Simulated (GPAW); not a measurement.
Two runs on ZnCdS2 (P3m1).

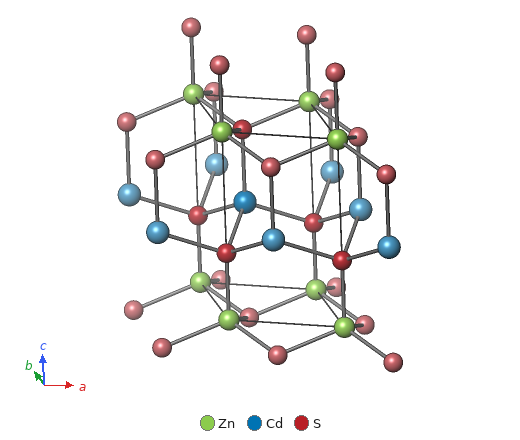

The structure (zinc green, cadmium blue, sulfur red). Some periodic images of atoms are drawn too.

The structure is trigonal, space group P3m1 (No. 156). The conventional cell has a = 4.011 Å, b = 4.011 Å, c = 6.631 Å, α = 90.00°, β = 90.00°, γ = 120.00°. Zn has 4 S at 2.35 to 2.42 Å nearest. Nearest to Cd lie 4 S at 2.52 to 2.56 Å. S has 3 Zn at 2.42 Å and 1 Cd at 2.56 Å nearest. Nearest to S lie 1 Zn at 2.35 Å and 3 Cd at 2.52 Å. Farther neighbours and most contacts between anions are not listed.

```
Zn Cd S
1.0
     4.01080    0.00000    0.00000
    -2.00540    3.47346    0.00000
     0.00000    0.00000    6.63060
Zn Cd S
1 1 2
Direct
  0.00000 0.00000 0.99976
  0.33333 0.66667 0.50562
  0.33333 0.66667 0.89201
  0.00000 0.00000 0.35460
```

The cell and positions are those that the Materials Project relaxed with its own functionals (PBE, PBE+U or r2SCAN), kept fixed.

The first (GPAW, G0W0 on LDA, PAW, 3×3×2 mesh, 97 bands, screening to 60 eV, Godby-Needs plasmon pole) moved the gap on the mesh from 1.03 eV to 2.15 eV.

Question: What gap does the second give (GPAW, one-shot HSE06 on LDA, PAW, 3×3×2 mesh, static)?

2.38 eV, that is +0.24 eV from the first. A hybrid holds a fixed share of exchange, and no screening is computed.

The 3×3×2 mesh is coarse for this cell, which bears on the long-range parts of exchange and screening.

Wall times in the study that this comes from, which may hold more runs than are used here (GPAW, ZnCdS2, 4 atoms, cutoff 600 eV), all on 4 MPI ranks of Arm Neoverse V1, shared host:

| run | level | k-mesh | bands | screening cutoff | frequencies | wall time |
| --- | --- | --- | --- | --- | --- | --- |
| SCF | LDA | 6×6×4 | – | – | – | 13 s |
| states at fixed density | LDA | 3×3×2 | 219 | – | – | 53 s |
| G0W0 | LDA | 3×3×2 | 97 | 60 eV | plasmon pole | 16 s |
| hybrid levels | HSE06 on LDA | 3×3×2 | – | – | – | 3.1 s |

Each time is that of one step. Some steps read the files of earlier runs, which need not all be listed here.

[Paths, hosts, dates, memory and timing lines, banners, echoed tables and standing remarks are left out of the program output.]

[Logs are printed without paths, hosts, clocks, repeated set-up lines and the standing remarks that a program may print on its own settings, such as how far it seeks lower states.]

[Runs of the session that timed out or met a known fault of the program may be left out.]

[Hosts, paths, dates, database ids (printed as entryN), source tags and the programs' standing remarks are cut or masked in the printed files.]
